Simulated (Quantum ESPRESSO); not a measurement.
# Be(100): what the surface adds to the bands

A film of Be (space group P6₃/mmc) with (100) faces, 16 atomic planes thick (a = 2.285 Å and b = 3.584 Å in the plane). Left: states weighed by their share in the top layers of the slab and the vacuum above. Right: by their share in a slice in the middle. Computed with PBEsol in Quantum ESPRESSO (a plane-wave cutoff of 544 eV and 16 × 10 × 1 k-points). Zero is the Fermi level.

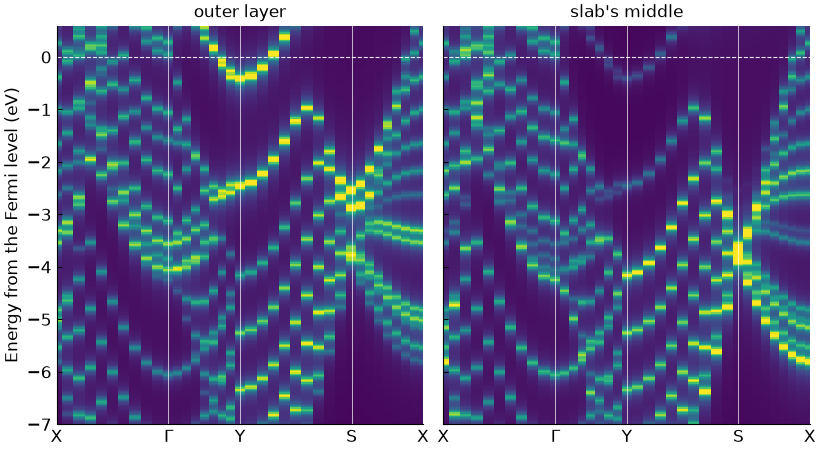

Some levels have almost nothing in the middle of the slab. At the labelled points these stand out:

| point | energy (eV) | weight in the two outer regions (%) | weight in the middle region (%) |
| --- | --- | --- | --- |
| S | −2.87 | 99 | 0 |
| S | −2.54 | 98 | 0 |
| Y | −0.41 | 88 | 3 |
| Y | −2.45 | 79 | 6 |

A surface state looks like this in a slab calculation. For comparison, half of all levels shown have more than 38 % of their weight in the outer regions and more than 25 % in the middle one.

Bulk bands come out as bundles of lines, one for each standing wave across the film, where a thick crystal would show a filled area. For this picture levels are drawn 100 meV wide (full width at half height), and joined by number between the computed points, so a crossing can look like a narrow gap; bright means much weight. Each panel has its own colour scale. Spin–orbit coupling is left out.

Wall times in the study that this comes from, which may hold more runs than are used here (Quantum ESPRESSO's pw.x, PBEsol, Be, 16 atoms, cutoff 544.2 eV), all on 4 MPI ranks of Arm Neoverse V1, shared host:

| run | k-mesh | wall time |
| --- | --- | --- |
| SCF | 16×10×1 | 2.5 min |
| bands at fixed density | – | 52 s |

Each time is that of one step. Some steps read the files of earlier runs, which need not all be listed here.

[This study's Quantum ESPRESSO runs used version 7.5.]
